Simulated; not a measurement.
# Which way do the moments of EuCd2P2 point?

Wanted: the anisotropy energy of EuCd2P2 on more than one mesh.

Method: LDA with U = 6 eV on Eu f; plane-wave spin-polarised DFT, collinear, default PAW files, self-consistent single point.

## Step 1: Starting point

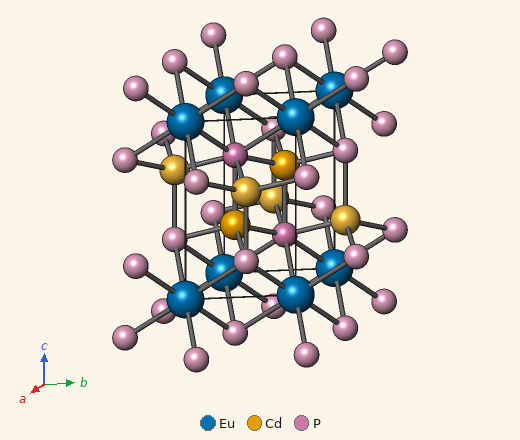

The cell as given, slightly off an axis (europium blue, cadmium orange, phosphorus pink). Some periodic images of atoms are drawn too.

## Step 2: Self-consistent state

The anisotropy is taken about the ferromagnetic state from the start «ferro +», the lowest with moments of 2 typed orders that finished; other orders were not tried. Wavevectors q are in fractions of the reciprocal vectors of the smallest cell of the crystal, not of the conventional one.

Contents of input.yaml:

```yaml
crystal:
  lattice:
    - [4.3397285508, 0.0, 0.0]
    - [-2.1698642754, 3.7583151705, 0.0]
    - [0.0, 0.0, 7.13261692]
  atoms:
    - { symbol: Eu, position: [0.0, 0.0, 0.0], spin: 7.0 }
    - { symbol: Cd, position: [0.66666667, 0.33333333, 0.36159118] }
    - { symbol: Cd, position: [0.33333333, 0.66666667, 0.63840882] }
    - { symbol: P, position: [0.66666667, 0.33333333, 0.75297234] }
    - { symbol: P, position: [0.33333333, 0.66666667, 0.24702766] }
magnetization:
  spin_polarized: true
kpoints:
  mp_grid: { grid: [12, 12, 6] }
hamiltonian:
  xc: lda
  hubbard: { sites: [{ species: Eu, l: f, u_eff: 6.0 }] }
scf:
  occupations: { method: fermi_dirac, width: 0.1 }
  lower_state_search: "off"
checkpoint:
  write: ground.run
  compress: false
  write_wavefunctions: false
  write_every: 100000
```

On the command line:

```console
$ dft run input.yaml --threads 4 --pin off --max-ram 8192MiB --backend cpu --events-out ev --progress --plain --runs-dir out
```

Numbers of over 12 decimals in the logs are rounded to 6 here.

Log:

```text
Eu: projections on atomic orbitals take those of the free atom [Kr 4d10] 4f7 5s2 5p6 5d0 6s2, of charge +0.00 (hamiltonian.pseudopotentials.projection_atoms); the dataset's partial waves leave at most 1.0e-3 of an orbital's norm unspanned inside its sphere
Cd: projections on atomic orbitals take those of the free atom [Ar 3d10] 4s2 4p6 4d10 5s2, of charge +0.00 (hamiltonian.pseudopotentials.projection_atoms); the dataset's partial waves leave at most 1.3e-5 of an orbital's norm unspanned inside its sphere
P: projections on atomic orbitals take those of the free atom [Ne] 3s2 3p3, of charge +0.00 (hamiltonian.pseudopotentials.projection_atoms); the dataset's partial waves leave at most 1.0e-7 of an orbital's norm unspanned inside its sphere
Engine: dft, aarch64-unknown-linux-gnu
Pseudopotentials: kind: paw
Pseudopotential: Eu, paw, valence charge 17, recommended cutoff 420 eV (normal), Eu.paw
Pseudopotential: Cd, paw, valence charge 20, recommended cutoff 420 eV (normal), Cd.paw
Pseudopotential: P, paw, valence charge 5, recommended cutoff 420 eV (normal), P.paw
Functional definition: SPW92
  exchange = slater_x
  correlation = pw_c
Crystal: 5 atoms, lattice volume = 116.333 Å³
Basis set: ecut = 420 eV, 2273 PW (Γ)
Bands: 45, of which v1, the nominal top of the filled ones, is band 34 counted from 1 (33 counted from 0)
Symmetry: 12 space group operations
Space group: P-3m1 (ITA 164), of the structure as read, at distance tolerance 4.9e-5 Å
Magnetic group: BNS 164.85 (UNI 1315), of the structure as read, at distance tolerance 4.9e-5 Å
k-points: 100 of 864
Non-local potential: Eu, projectors of the file, l = 0: 3, l = 1: 2, l = 2: 2, l = 3: 3
Non-local potential: Cd, projectors of the file, l = 0: 3, l = 1: 2, l = 2: 2, l = 3: 1
Non-local potential: P, projectors of the file, l = 0: 2, l = 1: 2, l = 2: 2
PAW form: soft (Blöchl's): semilocal exchange-correlation on the pseudo side does not see the compensation charge
PAW frozen core: Eu, regenerated for the run's functional, and the local potential with it (the file was generated under x = pbe(κ = 0.804, μ = 0.219515), c = pbe(β = 0.066725))
PAW frozen core: Cd, regenerated for the run's functional, and the local potential with it (the file was generated under x = pbe(κ = 0.804, μ = 0.219515), c = pbe(β = 0.066725))
PAW frozen core: P, regenerated for the run's functional, and the local potential with it (the file was generated under x = pbe(κ = 0.804, μ = 0.219515), c = pbe(β = 0.066725))
PAW one-centre angular grid: Eu, 590 points (default); XC on 64 Gauss nodes
PAW one-centre angular grid: Cd, 590 points (default); XC on 64 Gauss nodes
PAW one-centre angular grid: P, 110 points (default); XC on 64 Gauss nodes
Initial density: superposition of atomic densities (chi_scale 0.1, normalization cell)
Starting moments: Σ|m| = 7 μB on 1 of 5 sites
Initial wavefunctions: pseudopotential atomic-orbital guess
Functional: x = slater, c = lda
SCF iter   1: F=—  HF=-26256.588376 eV  |F-HF|=—  |Δ(HF+E_count)|=         —  Δρ=1.93e-1 (↑1.93e-1 ↓1.45e-1)  dr2=1.04e1  dr2_m=2.98e1  M=7.001 μB ∫|m|=7.491 μB  β_m=1.00  ethr=3.10e-3  ⟨swp⟩=6.7  Hψ=33346  notcnv=0
preconditioner: auto → Resta (q_TF=auto, 2.489 Å⁻¹)  ε∞=6.0  [insulator: Δε(μ)=0.681 eV  Ē_g=10.763 eV  σ=0.100 eV  W_gap=0.94  n_scr=34 (ndim 8)  ℏωp=24.1 eV  f_vac=0.010  D(μ)=0.02/eV (n_scr^D=0)  ε∞_Penn≈6.0]
spin=Collinear: Resta preconditioning applied to the charge; magnetization (m = ρ↑ − ρ↓) channel mixes plain (no charge-response kernel on spin).
SCF iter   2: F=—  HF=-26248.737020 eV  |F-HF|=—  |Δ(HF+E_count)|=    7.85e0  Δρ=3.47e-2 (↑3.47e-2 ↓1.75e-2)  dr2=3.26e0  dr2_m=4.97e-1  M=7.000 μB ∫|m|=7.282 μB  β_m=1.00  ethr=3.10e-3  ⟨swp⟩=3.1  Hψ=20875  notcnv=0  defer=775
SCF iter   3: F=—  HF=-26250.946223 eV  |F-HF|=—  |Δ(HF+E_count)|=    2.21e0  Δρ=7.42e-3 (↑7.42e-3 ↓6.13e-3)  dr2=2.37e-1  dr2_m=4.57e-3  M=7.000 μB ∫|m|=7.189 μB  β_m=1.00  ethr=3.10e-3  ⟨swp⟩=3.8  Hψ=18407  notcnv=0  defer=705
SCF iter   4: F=—  HF=-26253.599398 eV  |F-HF|=—  |Δ(HF+E_count)|=    2.65e0  Δρ=3.99e-3 (↑3.40e-3 ↓3.99e-3)  dr2=5.69e-2  dr2_m=2.01e-3  M=6.999 μB ∫|m|=7.174 μB  β_m=1.00  ethr=3.53e-4  ⟨swp⟩=3.0  Hψ=17899  notcnv=0  defer=687
SCF iter   5: F=—  HF=-26255.159149 eV  |F-HF|=—  |Δ(HF+E_count)|=    1.56e0  Δρ=3.04e-3 (↑3.04e-3 ↓1.82e-3)  dr2=6.56e-3  dr2_m=5.33e-3  M=6.999 μB ∫|m|=7.153 μB  β_m=0.30  ethr=8.50e-5  ⟨swp⟩=2.5  Hψ=15427  notcnv=0  defer=687
Mixer restart at iter 5: flushing history
spin-set hold released at iteration 5 (site moments contracting): the magnetisation degrees of freedom join the quasi-Newton model from the next iteration; the mixer history was flushed
SCF iter   6: F=—  HF=-26255.717016 eV  |F-HF|=—  |Δ(HF+E_count)|=   5.58e-1  Δρ=2.12e-3 (↑1.68e-3 ↓2.12e-3)  dr2=2.96e-3  dr2_m=3.44e-3  M=6.999 μB ∫|m|=7.152 μB  β_m=0.65  ethr=9.79e-6  ⟨swp⟩=2.5  Hψ=14953  notcnv=0  defer=686
SCF iter   7: F=—  HF=-26256.202634 eV  |F-HF|=—  |Δ(HF+E_count)|=   4.86e-1  Δρ=4.68e-3 (↑4.68e-3 ↓5.08e-4)  dr2=1.70e-2  dr2_m=7.02e-3  M=6.999 μB ∫|m|=7.135 μB  β_m=0.51  ethr=4.41e-6  ⟨swp⟩=3.4  Hψ=21302  notcnv=0  defer=686
SCF iter   8: F=—  HF=-26256.194249 eV  |F-HF|=—  |Δ(HF+E_count)|=   8.38e-3  Δρ=1.11e-3 (↑1.11e-3 ↓6.91e-4)  dr2=3.12e-4  dr2_m=8.37e-4  M=6.999 μB ∫|m|=7.143 μB  β_m=0.76  ethr=4.41e-6  ⟨swp⟩=2.1  Hψ=15738  notcnv=0  defer=686
SCF iter   9: F=—  HF=-26256.194774 eV  |F-HF|=—  |Δ(HF+E_count)|=   5.25e-4  Δρ=3.11e-4 (↑3.11e-4 ↓1.69e-4)  dr2=6.15e-5  dr2_m=5.53e-5  M=6.999 μB ∫|m|=7.144 μB  β_m=0.88  ethr=4.66e-7  ⟨swp⟩=2.0  Hψ=13008  notcnv=0  defer=686
SCF iter  10: F=—  HF=-26256.194790 eV  |F-HF|=—  |Δ(HF+E_count)|=   1.58e-5  Δρ=3.38e-5 (↑3.38e-5 ↓3.06e-5)  dr2=7.51e-6  dr2_m=5.50e-8  M=6.999 μB ∫|m|=7.145 μB  β_m=0.94  ethr=9.17e-8  ⟨swp⟩=2.3  Hψ=12540  notcnv=0  defer=686
SCF iter  11: F=—  HF=-26256.194791 eV  |F-HF|=—  |Δ(HF+E_count)|=   7.68e-7  Δρ=1.79e-5 (↑1.78e-5 ↓1.79e-5)  dr2=2.15e-6  dr2_m=3.07e-9  M=6.999 μB ∫|m|=7.145 μB  β_m=0.97  ethr=1.12e-8  ⟨swp⟩=2.1  Hψ=12865  notcnv=0  defer=686
SCF iter  12: F=—  HF=-26256.194791 eV  |F-HF|=—  |Δ(HF+E_count)|=   1.56e-9  Δρ=5.55e-6 (↑5.55e-6 ↓4.36e-6)  dr2=6.40e-8  dr2_m=3.23e-9  M=6.999 μB ∫|m|=7.145 μB  β_m=0.86  ethr=1.49e-10  ⟨swp⟩=12.2  Hψ=50979  notcnv=0
SCF iter  13: F=-26256.194791 eV  HF=-26256.194791 eV  |F-HF|=2.16e-9  |Δ(HF+E_count)|=   1.60e-9  Δρ=1.38e-6 (↑1.09e-6 ↓1.38e-6)  dr2=6.92e-9  dr2_m=1.78e-10  M=6.999 μB ∫|m|=7.145 μB  ethr=9.55e-11  ⟨swp⟩=2.5  Hψ=18756  notcnv=0
SCF 1 converged in 13 iterations: F = -26256.194791 eV  dr2 = 6.92e-9
[...]
SCF converged after 13 iterations
Magnetization: 6.9991 μB (36.9996 up, 30.0004 down)
Absolute magnetization: 7.1463 μB (∫|ρ↑−ρ↓|, with the PAW one-centre terms)
Spin contamination: 0.0121 ħ² per cell (⟨S²⟩ above its minimum at these occupations)
Per-site moments (μB) at R_I (Å): [(6.872845, 1.263505), (-0.00314488, 1.087113), (-0.00314488, 1.087113), (-0.024196, 1.087113), (-0.024196, 1.087113)]
Free energy (F): -26256.194791 eV
Harris-Foulkes:  -26256.194791 eV  (|F-HF|=2.16e-9)
Internal energy: -26256.193153 eV  (E = F + TS)
E sigma→0 (E₀):  -26256.193972 eV
Entropy (-TS):   -0.001638 eV (-0.328 meV/atom)
Fermi energy:    10.782595 eV
--- Per-component energies (eV) ---
  E_band       = -914.094550
  E_kinetic    = 1500.158867
  E_local      = -9495.166777  (includes V_loc(G=0)·N_el)
  E_nonlocal   = 636.683866
  E_hartree    = 4280.210598
  E_xc         = -648.808838
  E_vxc        = -766.719360  (∫ρ·V_xc dr)
  E_hubbard    = 0.136392  (on-site DFT+U / exact-exchange correction)
  E_vhub       = -20.675824  (the Hubbard potential's part of the band-sum identity)
  E_paw        = -15165.625584  (= ΣΔE_a)
  E_vpaw       = -1328.796734  (= ΣTr[D̂ρ^β])
  E_aug_tail   = 0.000027  (compensation charges beyond the density's cutoff)
  E_ewald      = -7366.684432
  E_core_change = 2.902729  (= ΣΔE_core)
  E_smearing   = -0.001638  (= −TS)
  E_closure    = 0.000000  (closes the sum)
  Σ components = -26256.194791   (vs F -26256.194791, Δ=0.00e0)
Occupation matrices written to <dir>
```

Elapsed: 23 s, on 4 threads of Arm Neoverse V2, shared host; peak memory 1.1 GiB.

Site moment by atom:

```
atom  site moment (μB)
 Eu1              6.87
 Cd2              0.00
 Cd3              0.00
  P4             -0.02
  P5             -0.02
```

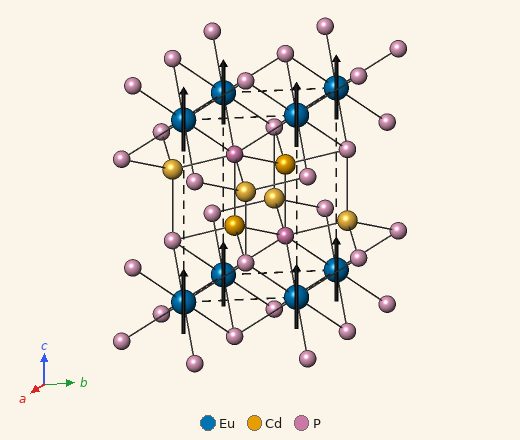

Site moment as arrows, the longest 6.87 μB. Up and down stand for the sign. Arrows give size and sign along the axis of quantisation, drawn up and down the page. Some periodic images of atoms are drawn too.

## Step 3: Anisotropy on a 12×12×6 mesh

Without spin–orbit coupling the computed energy does not depend on the moments' direction. This run adds it in second variation and turns the moments along several directions.

input.yaml, the sections that differ from step 2:

```yaml
crystal:
  lattice:
    - [4.3397285508, 0.0, 0.0]
    - [-2.1698642754, 3.7583151705, 0.0]
    - [0.0, 0.0, 7.13261692]
  atoms:
    - { symbol: Eu, position: [0.0, 0.0, 0.0], spin: 6.9 }
    - { symbol: Cd, position: [0.66666667, 0.33333333, 0.36159118] }
    - { symbol: Cd, position: [0.33333333, 0.66666667, 0.63840882] }
    - { symbol: P, position: [0.66666667, 0.33333333, 0.75297234] }
    - { symbol: P, position: [0.33333333, 0.66666667, 0.24702766] }
output:
  eigenstates:
    nscf_kmesh: { grid: [12, 12, 6] }
    top_band: c102
    magnetocrystalline_anisotropy: {}
checkpoint:
  read: ground.run
# magnetization, kpoints, hamiltonian, scf: as in step 2
```

Log:

```text
Warning: checkpoint.read: spin seed differs: saved …, current …; the loaded state replaces the seed-built initial guess (but the starting_ns of a DFT+U solve that opens without the state's occupation matrices), so the run may converge into the producing seed's basin, or, where the symmetry group that follows from this deck's starting moments and starting_ns does not hold the saved magnetisation, lose that magnetisation at its first build. Where atoms have moved since the state was saved, this difference can also decide whether moments are moved with them. A self-consistent run of this deck without the state starts from its starting moments and, under a DFT+U term, its starting_ns
[...]
Crystal: 5 atoms, lattice volume = 116.333 Å³
Basis set: ecut = 420 eV, 2273 PW (Γ)
Bands: 45, of which v1, the nominal top of the filled ones, is band 34 counted from 1 (33 counted from 0)
Symmetry: 12 space group operations
[...]
k-points: 100 of 864
[...]
Stability of the state it starts from, as read at its close in the collinear treatment: not read negative (Ritz values of 1 − χ₀K, real part plus size of imaginary part, from 0.91 to 0.94, by its mixing steps under the symmetry group of the SCF that read it); its run was given moments
Starting moments: Σ|m| = 6.9 μB on 1 of 5 sites; this step starts from the density that it was given
[...]
iter 1 solved again at ethr=2.66e-7 eV; its pass at ethr=3.10e-3 eV (dr2=1.78e-4 eV) is discarded
SCF iter   1: F=—  HF=-26256.194794 eV  |F-HF|=—  |Δ(HF+E_count)|=         —  Δρ=1.49e-6 (↑1.01e-6 ↓1.49e-6)  dr2=6.57e-9  dr2_m=2.65e-10  M=6.999 μB ∫|m|=7.145 μB  β_m=0.30  ethr=2.66e-7  ⟨swp⟩=3.8  Hψ=63904  notcnv=0
eigensolver tolerance schedule: the retry pair's looser diagonalisation over-reported the residual by 27084.32 of it (diagonalisation noise at an unbounded share of the residual, at the tolerance the schedule requests for it); recorded, not acted on — ethr = c·dr2/N_el stays at c = 1.0e-1
[...]
SCF iter   2: F=—  HF=-26256.194791 eV  |F-HF|=—  |Δ(HF+E_count)|=   3.35e-6  Δρ=1.21e-6 (↑1.21e-6 ↓1.07e-6)  dr2=5.85e-9  dr2_m=1.15e-10  M=6.999 μB ∫|m|=7.145 μB  β_m=0.52  ethr=9.80e-12  ⟨swp⟩=10.5  Hψ=46191  notcnv=0
SCF iter   3: F=-26256.194791 eV  HF=-26256.194791 eV  |F-HF|=5.42e-10  |Δ(HF+E_count)|=   1.83e-9  Δρ=4.73e-7 (↑4.73e-7 ↓4.63e-7)  dr2=1.00e-9  dr2_m=1.08e-10  M=6.999 μB ∫|m|=7.145 μB  ethr=8.73e-12  ⟨swp⟩=1.0  Hψ=22682  notcnv=0
SCF 1 converged in 3 iterations: F = -26256.194791 eV  dr2 = 1.00e-9
[...]
NSCF: frozen V_eff on 100 k-points
Magnetocrystalline anisotropy: 0 of 100 k-points coupled
Magnetocrystalline anisotropy: 56 of 100 k-points coupled
Magnetocrystalline anisotropy: 100 of 100 k-points coupled
WARN: output.eigenstates.magnetocrystalline_anisotropy: its error can be most of it. The directions' energies differ by 8.52e-5 eV, and taking the induced magnetisation to first order in the spin–orbit coupling leaves an estimated error of 2.85e-4 eV. Compare self-consistent runs with magnetization.spin_orbit
SCF converged after 3 iterations
Magnetization: 6.9991 μB (36.9996 up, 30.0004 down)
Absolute magnetization: 7.1463 μB (∫|ρ↑−ρ↓|, with the PAW one-centre terms)
[...]
Per-site moments (μB) at R_I (Å): [(6.872844, 1.263505), (-0.0031449, 1.087113), (-0.0031449, 1.087113), (-0.024195, 1.087113), (-0.024195, 1.087113)]
Free energy (F): -26256.194791 eV
[...]
Internal energy: -26256.193153 eV  (E = F + TS)
E sigma→0 (E₀):  -26256.193972 eV
Entropy (-TS):   -0.001638 eV (-0.328 meV/atom)
Fermi energy:    10.782598 eV
[...]
--- Band table (eV; the first three rows and the last of 200) ---
  k-point 0 ↑: bands = [... 30 lower, 8.6809, 8.7631, 8.9046, 8.9046, 10.5850, 10.5850, 10.6014, 10.8774, ... 7 higher]
  k-point 1 ↑: bands = [... 30 lower, 8.6806, 8.7631, 8.9791, 8.9791, 9.8988, 10.4542, 10.4542, 11.0925, ... 7 higher]
  k-point 2 ↑: bands = [... 30 lower, 8.6810, 8.7631, 9.1439, 9.1439, 9.1753, 10.1890, 10.1890, 11.0083, ... 7 higher]
  k-point 99 ↓: bands = [... 30 lower, 12.6752, 12.6752, 14.3631, 14.4154, 14.4154, 14.6735, 16.1266, 16.1266, ... 7 higher]
Occupation matrices written to <dir>
```

Run time: 83 s. Hardware: 4 threads; peak memory 1.9 GiB.

This step gave:

```
free energy                     : -26256.1948 eV
gap by band count               : 0.2759 eV
magnetization                   : 6.999 μB
symmetry operations             : 12
final state                     : ferromagnetic
electrons in the Hubbard shells : 6.983 electrons
kernel scale                    : 1.006
Goldstone residual              : 0.008830
uniaxial constants K1, K2       : -0.07923, -0.006002 meV
K1, K2 by tetrahedra            : -0.08036, -0.006212 meV
```

[end of part 1 of 2]

[Logs and program files are shortened in this print: banners, set-up blocks, solver, clock and traceback lines can be left out without a mark of their own.]

[Logs are printed without paths, hosts, clocks, repeated set-up lines and the standing remarks that a program may print on its own settings, such as how far it seeks lower states.]

[Hosts, paths, dates, database ids (printed as entryN), source tags and the programs' standing remarks are cut or masked in the printed files.]

[Where a cell is said to come from a database of computed structures, the database is the Materials Project.]
